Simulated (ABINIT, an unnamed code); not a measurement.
# Rhodium (Fm-3m): electron-phonon coupling, part 6 of 6

Aim: phonons of metallic Rhodium (Fm-3m) and how strongly they couple to the electrons.

ABINIT 10.8.3; DFT PBE, scalar-relativistic, plane waves, PseudoDojo norm-conserving pseudopotentials.

So far, electron-phonon coupling constant: step 10 (coupling on the Fermi surface) 0.396; step 11 (integration Gaussian, broadening 0.005 Ha) 0.393; step 12 (integration Gaussian, broadening 0.01 Ha) 0.435. Also logarithmic mean frequency weighted by the coupling (K): step 10 242; step 11 241; step 12 238.

The database entry behind the starting cell differs from later determinations by our own check (an axis about 0.2 % short against later determinations), so it need not match the best structure at ambient conditions.

### 15. A second program

A second program on the same cell, potentials, cutoff and meshes tests the implementation of the phonon response, not its convergence. Its couplings are summed in its own way.

This step: DFT PBE, scalar-relativistic, plane waves, PseudoDojo norm-conserving pseudopotentials (unnamed code).

input.yaml

```yaml
crystal:
  lattice:
    - [0.0, 1.9166720513, 1.9166720513]
    - [1.9166720513, 0.0, 1.9166720513]
    - [1.9166720513, 1.9166720513, 0.0]
  atoms:
    - { symbol: Rh, position: [0.0, 0.0, 0.0] }
kpoints:
  mp_grid: { grid: [12, 12, 12] }
hamiltonian:
  xc: pbe
  pseudopotentials: { kind: nc, accuracy: standard }
scf:
  occupations: { method: gaussian, width: 0.27211 }
output:
  eigenvalues: true
basis:
  ecutwfc: 1088.455
phonons:
  method: dfpt
  qmesh: [6, 6, 6]
  temperatures: { t_max: 1000, t_step: 50 }
  qpath:
    path:
      - [[0.0, 0.0, 0.0], [0.5, 0.0, 0.5], [0.625, 0.25, 0.625]]
      - [[0.375, 0.375, 0.75], [0.0, 0.0, 0.0], [0.5, 0.5, 0.5], [0.5, 0.25, 0.75], [0.5, 0.0, 0.5]]
    npoints: 10
  electrical_resistivity: { temperatures: [77, 300], mesh: [24, 24, 24] }
```

Command:

```bash
> dft run input.yaml --threads 16 --pin off --max-ram 32768MiB --backend cpu --events-out ev --progress --plain --runs-dir out
```

Numbers of over 12 decimals in the logs are rounded to 6 here.

What it wrote:

```text
Warning: basis.ecutwfc = 1088.455 eV is below the records' recommended 1197.300995 eV, and the density's cutoff is lower with it unless basis.ecutrho_ratio is high enough to keep the records' density cutoff: compare with a run at a higher cutoff
Engine: dft, aarch64-unknown-linux-gnu
Pseudopotentials: kind: nc
Pseudopotential: Rh, nc, valence charge 17, recommended cutoff 1197.300995 eV (normal), Rh.nc.paw (PseudoDojo's, or run here from an input of PseudoDojo's; its table is named by hamiltonian.pseudopotentials.accuracy)
Functional definition: PBE
  parameter kappa = 0.804
  parameter beta = 0.066725
  exchange = pbe_x(kappa = kappa, mu = beta*pi^2/3)
  correlation = pbe_c(beta = beta)
Crystal: 1 atoms, lattice volume = 14.082 Å³
Basis set: ecut = 1088.455 eV, 1139 PW (Γ), exchange–correlation on 60×60×60 points (8 copies of the dense FFT grid, shifted against one another)
Bands: 13, of which v1, the nominal top of the filled ones, is band 9 counted from 1 (8 counted from 0)
Symmetry: 48 space group operations
k-points: 72 of 1728
Non-local potential: Rh, projectors of the file, l = 0: 2, l = 1: 2, l = 2: 2
Initial density: superposition of atomic densities (chi_scale 0.1, normalization cell)
Initial wavefunctions: pseudopotential atomic-orbital guess
Functional: x = pbe(κ = 0.804, μ = 0.219515), c = pbe(β = 0.066725)
SCF iter   1: F=—  HF=-3192.088363 eV  |F-HF|=—  |Δ(HF+E_count)|=         —  Δρ=1.14e-1  dr2=1.61e0  ethr=3.10e-3  ⟨swp⟩=5.8  Hψ=5821  notcnv=0
preconditioner: auto → none  [metal: Δε(μ)=0.032 eV  Ē_g=13.553 eV  σ=0.272 eV  W_gap=0.07  n_scr=0 (ndim 8)  ℏωp=29.7 eV  f_vac=0.000  D(μ)=1.01/eV (n_scr^D=14)]
SCF iter   2: F=—  HF=-3191.663851 eV  |F-HF|=—  |Δ(HF+E_count)|=   4.25e-1  Δρ=4.51e-2  dr2=1.40e-1  ethr=3.10e-3  ⟨swp⟩=2.8  Hψ=2513  notcnv=0
SCF iter   3: F=—  HF=-3191.619665 eV  |F-HF|=—  |Δ(HF+E_count)|=   4.42e-2  Δρ=1.50e-2  dr2=8.85e-3  ethr=8.26e-4  ⟨swp⟩=2.1  Hψ=1735  notcnv=0
SCF iter   4: F=—  HF=-3191.618604 eV  |F-HF|=—  |Δ(HF+E_count)|=   1.06e-3  Δρ=1.64e-3  dr2=9.57e-5  ethr=5.21e-5  ⟨swp⟩=1.1  Hψ=953  notcnv=0
SCF iter   5: F=—  HF=-3191.618605 eV  |F-HF|=—  |Δ(HF+E_count)|=   1.42e-6  Δρ=1.58e-4  dr2=1.67e-6  ethr=5.63e-7  ⟨swp⟩=2.7  Hψ=1653  notcnv=0
SCF iter   6: F=—  HF=-3191.618602 eV  |F-HF|=—  |Δ(HF+E_count)|=   2.97e-6  Δρ=3.15e-5  dr2=1.60e-8  ethr=9.85e-9  ⟨swp⟩=2.6  Hψ=1459  notcnv=0
SCF iter   7: F=—  HF=-3191.618602 eV  |F-HF|=—  |Δ(HF+E_count)|=   8.27e-9  Δρ=2.16e-6  dr2=4.57e-10  ethr=9.39e-11  ⟨swp⟩=2.4  Hψ=1542  notcnv=0
SCF iter   8: F=-3191.618602 eV  HF=-3191.618602 eV  |F-HF|=5.00e-12  |Δ(HF+E_count)|=  5.23e-11  Δρ=2.35e-7  dr2=5.91e-12  ethr=1.00e-12  ⟨swp⟩=7.5  Hψ=6669  notcnv=0
SCF 1 converged in 8 iterations: F = -3191.618602 eV  dr2 = 5.91e-12
NSCF: frozen V_eff on 72 k-points
WARN: eigensolver did not converge in 9 slots of this pass, the one above among them; of largest residual over every band (k=26): 1 band(s) unlocked (lowest unlocked band 12, counted from 0; max residual 2.76e-3 eV among the unlocked bands, 2.76e-3 eV over every band); of lowest unlocked band (k=3): band 12
NSCF: frozen V_eff on 163 k-points
DFPT response loops at q = (0, 0, 0) (fractional): preconditioner auto → Kerker (q_TF=auto, 2.815 Å⁻¹) (partly filled bands, converged f_vac=0.000); β = 1.00, the filter's whole step (`scf.mixing.beta` (0.50) is not read by the response loops under this deck's `scf.mixing.preconditioner`; to damp them name `kerker` or `kerker_dos`, under which they read `scf.mixing.beta`, and type it under 1.00, their step now; both keys bind the ground state too); Broyden in place of MSR1
NSCF: frozen V_eff on 1872 k-points
DFPT response loops at q = (0, 0, 0.166667) (fractional): mixed as the last ones told, above
NSCF: frozen V_eff on 1872 k-points
DFPT response loops at q = (0, 0, 0.333333) (fractional): mixed as the last ones told, above
NSCF: frozen V_eff on 952 k-points
DFPT response loops at q = (0, 0, -0.5) (fractional): mixed as the last ones told, above
NSCF: frozen V_eff on 1020 k-points
DFPT response loops at q = (0, 0.166667, 0.166667) (fractional): mixed as the last ones told, above
NSCF: frozen V_eff on 3456 k-points
DFPT response loops at q = (0, 0.166667, 0.333333) (fractional): mixed as the last ones told, above
NSCF: frozen V_eff on 3456 k-points
DFPT response loops at q = (0, 0.166667, -0.5) (fractional): mixed as the last ones told, above
NSCF: frozen V_eff on 3456 k-points
DFPT response loops at q = (0, 0.166667, -0.333333) (fractional): mixed as the last ones told, above
NSCF: frozen V_eff on 1872 k-points
DFPT response loops at q = (0, 0.166667, -0.166667) (fractional): mixed as the last ones told, above
NSCF: frozen V_eff on 1020 k-points
DFPT response loops at q = (0, 0.333333, 0.333333) (fractional): mixed as the last ones told, above
NSCF: frozen V_eff on 3456 k-points
DFPT response loops at q = (0, 0.333333, -0.5) (fractional): mixed as the last ones told, above
NSCF: frozen V_eff on 1872 k-points
DFPT response loops at q = (0, 0.333333, -0.333333) (fractional): mixed as the last ones told, above
NSCF: frozen V_eff on 560 k-points
DFPT response loops at q = (0, -0.5, -0.5) (fractional): mixed as the last ones told, above
NSCF: frozen V_eff on 1872 k-points
DFPT response loops at q = (0.166667, 0.333333, -0.5) (fractional): mixed as the last ones told, above
NSCF: frozen V_eff on 3456 k-points
DFPT response loops at q = (0.166667, 0.333333, -0.333333) (fractional): mixed as the last ones told, above
NSCF: frozen V_eff on 1020 k-points
DFPT response loops at q = (0.166667, -0.5, -0.333333) (fractional): mixed as the last ones told, above
SCF iter   1: F=—  HF=-3192.088363 eV  |F-HF|=—  |Δ(HF+E_count)|=         —  Δρ=1.14e-1  dr2=1.61e0  ethr=3.10e-3  ⟨swp⟩=5.8  Hψ=5821  notcnv=0
SCF iter   2: F=—  HF=-3191.663851 eV  |F-HF|=—  |Δ(HF+E_count)|=   4.25e-1  Δρ=4.51e-2  dr2=1.40e-1  ethr=3.10e-3  ⟨swp⟩=2.8  Hψ=2513  notcnv=0
SCF iter   3: F=—  HF=-3191.619665 eV  |F-HF|=—  |Δ(HF+E_count)|=   4.42e-2  Δρ=1.50e-2  dr2=8.85e-3  ethr=8.26e-4  ⟨swp⟩=2.1  Hψ=1735  notcnv=0
SCF iter   4: F=—  HF=-3191.618604 eV  |F-HF|=—  |Δ(HF+E_count)|=   1.06e-3  Δρ=1.64e-3  dr2=9.57e-5  ethr=5.21e-5  ⟨swp⟩=1.1  Hψ=953  notcnv=0
SCF iter   5: F=—  HF=-3191.618605 eV  |F-HF|=—  |Δ(HF+E_count)|=   1.42e-6  Δρ=1.58e-4  dr2=1.67e-6  ethr=5.63e-7  ⟨swp⟩=2.7  Hψ=1653  notcnv=0
SCF iter   6: F=—  HF=-3191.618602 eV  |F-HF|=—  |Δ(HF+E_count)|=   2.97e-6  Δρ=3.15e-5  dr2=1.60e-8  ethr=9.85e-9  ⟨swp⟩=2.6  Hψ=1459  notcnv=0
[...]
--- Phonons (Γ-DFPT): 1 representative perturbation + reference (Σ response iterations 4) ---
  ASR residual: 4.391e-4 → 0.000e0 eV/Å²; symmetrization residual: 1.084e-19 eV/Å²
  ASR residual per site (eV/Å²): 4.39e-4
  Γ frequencies (cm⁻¹): 0.00 0.00 0.00
--- Phonons (arbitrary-q DFPT): 16 irreducible q on the 6×6×6 mesh ---
  q = [0.0000, 0.0000, 0.0000] (star 1, of the zone-centre solve; hermiticity 2.87e-26, symmetrization 7.41e-16): 0.00 0.00 0.00
  q = [0.0000, 0.0000, 0.1667] (star 8, 1 solved perturbation on 936 of 1728 k-point pairs; hermiticity 5.04e-13, symmetrization 5.13e-13, the responses' own estimated error 3.1e-7 eV/Å²): 74.59 74.59 145.20
  q = [0.0000, 0.0000, 0.3333] (star 8, 1 solved perturbation on 936 of 1728 k-point pairs; hermiticity 2.46e-14, symmetrization 2.74e-13, the responses' own estimated error 3.2e-7 eV/Å²): 113.48 113.48 217.99
  q = [0.0000, 0.0000, -0.5000] (star 4, 1 solved perturbation on 476 of 1728 k-point pairs; hermiticity 8.02e-14, symmetrization 1.84e-13, the responses' own estimated error 3.0e-7 eV/Å²): 133.56 133.56 232.88
  q = [0.0000, 0.1667, 0.1667] (star 6, 2 solved perturbations in 804 linear systems a pass and spin channel, the states on 510 of 1728 k-point pairs; hermiticity 1.73e-13, symmetrization 2.71e-13, the responses' own estimated error 3.2e-7 eV/Å²): 98.73 98.73 153.42
  q = [0.0000, 0.1667, 0.3333] (star 24, 2 solved perturbations in 2664 linear systems a pass and spin channel, the states on 1728 of 1728 k-point pairs; hermiticity 4.24e-11, symmetrization 8.47e-14, the responses' own estimated error 3.4e-7 eV/Å²): 131.78 148.55 203.96
  q = [0.0000, 0.1667, -0.5000] (star 24, 2 solved perturbations in 2664 linear systems a pass and spin channel, the states on 1728 of 1728 k-point pairs; hermiticity 4.73e-11, symmetrization 1.23e-13, the responses' own estimated error 3.3e-7 eV/Å²): 148.72 155.81 222.40
  q = [0.0000, 0.1667, -0.3333] (star 24, 2 solved perturbations in 2664 linear systems a pass and spin channel, the states on 1728 of 1728 k-point pairs; hermiticity 6.89e-11, symmetrization 5.10e-14, the responses' own estimated error 3.5e-7 eV/Å²): 131.49 159.04 217.78
  q = [0.0000, 0.1667, -0.1667] (star 12, 2 solved perturbations in 1446 linear systems a pass and spin channel, the states on 936 of 1728 k-point pairs; hermiticity 5.61e-14, symmetrization 2.11e-13, the responses' own estimated error 3.5e-7 eV/Å²): 113.92 138.50 188.28
  q = [0.0000, 0.3333, 0.3333] (star 6, 2 solved perturbations in 804 linear systems a pass and spin channel, the states on 510 of 1728 k-point pairs; hermiticity 1.72e-13, symmetrization 1.35e-13, the responses' own estimated error 3.3e-7 eV/Å²): 154.35 154.35 217.72
  q = [0.0000, 0.3333, -0.5000] (star 24, 2 solved perturbations in 2664 linear systems a pass and spin channel, the states on 1728 of 1728 k-point pairs; hermiticity 3.83e-11, symmetrization 2.77e-14, the responses' own estimated error 3.3e-7 eV/Å²): 162.37 180.30 215.08
  q = [0.0000, 0.3333, -0.3333] (star 12, 2 solved perturbations in 1446 linear systems a pass and spin channel, the states on 936 of 1728 k-point pairs; hermiticity 8.65e-15, symmetrization 1.12e-13, the responses' own estimated error 3.4e-7 eV/Å²): 143.25 183.78 186.67
  q = [0.0000, -0.5000, -0.5000] (star 3, 2 solved perturbations in 443 linear systems a pass and spin channel, the states on 280 of 1728 k-point pairs; hermiticity 2.53e-13, symmetrization 8.96e-14, the responses' own estimated error 3.2e-7 eV/Å²): 178.10 178.10 224.01
  q = [0.1667, 0.3333, -0.5000] (star 24, 3 solved perturbations on 936 of 1728 k-point pairs; hermiticity 1.22e-10, symmetrization 2.34e-13, the responses' own estimated error 3.3e-7 eV/Å²): 165.63 169.77 211.47
  q = [0.1667, 0.3333, -0.3333] (star 24, 2 solved perturbations in 2604 linear systems a pass and spin channel, the states on 1728 of 1728 k-point pairs; hermiticity 1.17e-10, symmetrization 8.67e-14, the responses' own estimated error 3.8e-7 eV/Å²): 168.70 174.06 201.76
  q = [0.1667, -0.5000, -0.3333] (star 12, 3 solved perturbations on 510 of 1728 k-point pairs; hermiticity 4.65e-13, symmetrization 3.33e-13, the responses' own estimated error 3.5e-7 eV/Å²): 173.30 189.10 203.33
  sum rule: each row above includes the acoustic sum rule's correction from the zone centre's row sums; it moved no ω² by more than (1.08 cm⁻¹)²
  mesh force constants: q→R imaginary residual 0.00e0; ASR residual 4.391e-4 → 0.000e0 eV/Å²; symmetrization residual 5.329e-15 eV/Å²
  interpolated dispersion: 62 rows × 3 modes
  density of states and harmonic sums: on the 30×30×30 q-mesh, interpolated from the force constants of a 6×6×6 supercell (no non-analytic term)
  largest difference from the sums on the solved wave vectors: F 3.15e-3 eV, S 4.34e-6 and C_V 1.19e-6 eV/K
  zero-point energy: 0.031385 eV/cell   skipped modes (ω ≤ 0): 3   left out of the sums: 3.70e-5 of the cell's modes: C_V's classical limit lies that fraction below 3 k_B per atom; for a crystal, a wire or a layer, F and S can be off by more, and a phonons.interpolated_qmesh denser along its periods is the remedy for the sampling
--- Electrical resistivity: potentials and phonons of a 6×6×6 supercell ---
  scattering by harmonic phonons alone, with no dipole-dipole term; scattering by other electrons, impurities, surfaces and spin disorder is left out, and so is spin–orbit coupling
  the resistivity is that of a variational response, whose dependence on the energy is improved iteratively
  at the Fermi level of each mesh (of a tensor a third of its trace):
           mesh   spin    states/(eV spin)  plasma energy (eV)         λ      λ_tr    ħω_log (meV)
       24×24×24                     0.6651              9.5903    0.3861    0.4189          20.696
       12×12×12                     0.6775              9.1636    0.3845    0.4423          20.715
          6×6×6                     0.7112              9.3073    0.4698    0.5801          20.945
  resistivity on the deck's mesh, µΩ·cm:
     T (K)       trace/3  mesh converged            xx            yy            zz    lowest order   relaxation time
     77.00     5.1704e-1              no     5.1704e-1     5.1704e-1     5.1704e-1       6.5822e-1         5.0569e-1
    300.00      5.0403e0              no      5.0403e0      5.0403e0      5.0403e0        5.2310e0          4.8665e0
  mean free path at 77 K (of a tensor a third of its trace): 82.1 nm by what each carries, 66.0 by the Fermi surface alone
  Hall coefficient in a weak field at 77 K (a third of the trace): 6.490e-11 m³/C (as a tensor it moves by 1.2 % between the two finest meshes); by each state's relaxation time: 5.135e-11 m³/C; by a constant relaxation time: 6.606e-11 m³/C
  mean free path at 300 K (of a tensor a third of its trace): 7.50 nm by what each carries, 6.77 by the Fermi surface alone
  Hall coefficient in a weak field at 300 K (a third of the trace): 7.188e-11 m³/C (as a tensor it moves by 4.2 % between the two finest meshes); by each state's relaxation time: 4.903e-11 m³/C; by a constant relaxation time: 6.651e-11 m³/C
  the resistivity times a path that all electrons share, by the Fermi surface of the deck's mesh alone (a third of the trace): 3.414e-16 Ω·m²
  not converged in the mesh (λ_tr; the resistivity at 77 K by 12.27 %; the resistivity at 300 K by 13.11 %): between neighbouring meshes, the two finest first, λ moves by 0.42 % and 22.19 %, λ_tr by 5.59 % and 31.15 % and the resistivity by up to 13.11 % and 26.89 %; an estimate, no bound, puts it up to 8.0e-8 % above the Boltzmann equation's exact value after up to 4 iterations (at most 30 are made, fewer where the estimate is under 1.0e-6 % of each spin channel's own resistivity)
  vibrations of 216 cells: unjudged by the run; compare a larger repeat
  the changes of the potential over all sites missed a rigid shift's by 0.00 % (the site terms' by 0.00 %)
  at the force constants' own smearing the fine mesh and the k-points of their solves give squared frequencies that differ by 5.0 % of the larger at the most, at (0, 0.3333, -0.3333)
[key lines of the parts left out:]
SCF converged after 8 iterations
Free energy (F): -3191.618602 eV
Fermi energy:    21.955420 eV
```

The job ended after 2.6 min (16 threads of Arm Neoverse V2, shared host; peak memory 6.9 GiB; 36 min of CPU time).

Read from the output:

| Quantity | Value |
| --- | --- |
| sum-rule residual before enforcement | 4.39e-4 eV/Å² |
| mean frequency | 168.8 cm⁻¹ |
| Debye temperature (second moment) | 320 K |
| logarithmic mean frequency | 164.4 cm⁻¹ |
| electron-phonon coupling constant | 0.3861 |
| logarithmic mean frequency weighted by the coupling | 240.2 K |
| lowest mode on the q mesh (acoustic ones at the zone centre apart) | 74.59 cm⁻¹ |
| zero-point energy per atom | 31.39 meV |
| heat capacity at 300 K | 23.57 J/(mol atoms K) |
| vibrational entropy at 300 K | 31.58 J/(mol atoms K) |

The alpha^2 F has structure finer than the step of the table below, so its rows give means over 2 meV, whole bins alone (the curve runs from 0.056 to 28.8 meV). Peaks (meV: height): 21.5: 0.777, 26.7: 0.527.

Alpha^2 F against phonon energy; means over each step:

```csv
phonon energy (meV),alpha^2 F
2,2.0e-5
4,2.7e-4
6,7.5e-4
8,0.00172
10,0.00483
12,0.0166
14,0.0436
16,0.109
18,0.242
20,0.455
22,0.486
24,0.177
26,0.362
```

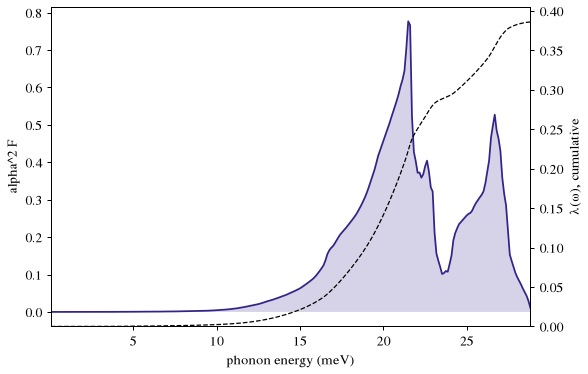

Alpha^2 F, plotted against phonon energy. The dashed line is the running λ.

### 16. The two compared: ABINIT PseudoDojo and the unnamed code, PseudoDojo

Worked out from the results:

```
root-mean-square difference             : 0.13 cm⁻¹
largest difference                      : 0.24 cm⁻¹
root-mean-square difference on the path : 0 cm⁻¹
largest difference on the path          : 0.1 cm⁻¹
```

The 12 of 45 modes that differ most. Frequencies side by side:

| q (reciprocal lattice) | mode | ABINIT PseudoDojo (cm⁻¹) | unnamed code, PseudoDojo (cm⁻¹) |
| --- | --- | --- | --- |
| 0.1667 0 0 | 1 | 74.83 | 74.59 |
| 0.1667 0 0 | 2 | 74.83 | 74.59 |
| 0.3333 0 0 | 1 | 113.7 | 113.5 |
| 0.3333 0 0 | 2 | 113.7 | 113.5 |
| 0.5 0 0 | 1 | 133.7 | 133.6 |
| 0.5 0 0 | 2 | 133.7 | 133.6 |
| 0.1667 0.1667 0 | 1 | 98.91 | 98.73 |
| 0.1667 0.1667 0 | 2 | 98.91 | 98.73 |
| 0.3333 0.1667 0 | 1 | 131.9 | 131.8 |
| 0.5 0.1667 0 | 1 | 148.9 | 148.7 |
| -0.3333 0.1667 0 | 2 | 159.2 | 159 |
| -0.1667 0.1667 0 | 2 | 138.7 | 138.5 |

The two runs side by side. Further quantities:

```
 quantity  ABINIT PseudoDojo  unnamed, PseudoDojo
        λ             0.3963               0.386
ω_log (K)              241.6               240.2
```

The interpolated bands of the two lie on top of each other.

At the solved wavevectors the largest difference (acoustic modes at Γ apart) is 0.1 % of the highest mode; λ differs by 2.7 %.

### 17. Summary of results

```
space group after relaxation                                       : Fm-3m
volume per atom                                                    : 14.1 Å³
q mesh                                                             : 6×6×6
lowest mode on the q mesh (acoustic ones at the zone centre apart) : 74.8 cm⁻¹
zero-point energy per atom                                         : 31.4 meV
heat capacity at 300 K                                             : 23.6 J/(mol atoms K)
vibrational entropy at 300 K                                       : 31.6 J/(mol atoms K)
electron-phonon coupling constant                                  : 0.396
logarithmic mean frequency weighted by the coupling                : 241.6 K
density of states at the Fermi level                               : 1.35 states/eV/cell
imaginary modes on the q mesh                                      : none
largest difference from the unnamed code, PseudoDojo                         : 0.24 cm⁻¹
```

What this shows: The electron-phonon coupling of Rhodium (Fm-3m) is weak, λ = 0.40 with ω_log = 242 K, which gives an estimated Tc of 0.41 K at μ* = 0.13; the meshes were not tested. Rhodium (Fm-3m) is dynamically stable on the 6×6×6 mesh; its spectrum reaches 233 cm⁻¹. The base run prints -1.2 GPa, mostly the error of a finite basis; the relaxation, with a smoothed and higher cutoff, had brought the cell to rest. λ is 0.40 by tetrahedra on the dense mesh and 0.39 by the unnamed code's sums without a broadening; neither is converged in the meshes. ABINIT PseudoDojo and the unnamed code, PseudoDojo agree to 0.24 cm⁻¹ (0.1 % of the highest mode compared) on all solved modes but the acoustic ones at Γ. These are harmonic frequencies at zero temperature: anharmonic shifts and linewidths and thermal expansion are left out. In a metal the frequencies hang on the k mesh and the smearing, most of all near Kohn anomalies. The unnamed code warns that the cutoff lies 9 % under the one recommended for these files; agreement at one cutoff is not convergence.

[Host names and launcher messages were left out of these logs when they were recorded.]

[Logs are printed without paths, hosts, clocks, repeated set-up lines and the standing remarks that a program may print on its own settings, such as how far it seeks lower states.]

[Hosts, paths, dates, database ids (printed as entryN), source tags and the programs' standing remarks are cut or masked in the printed files.]
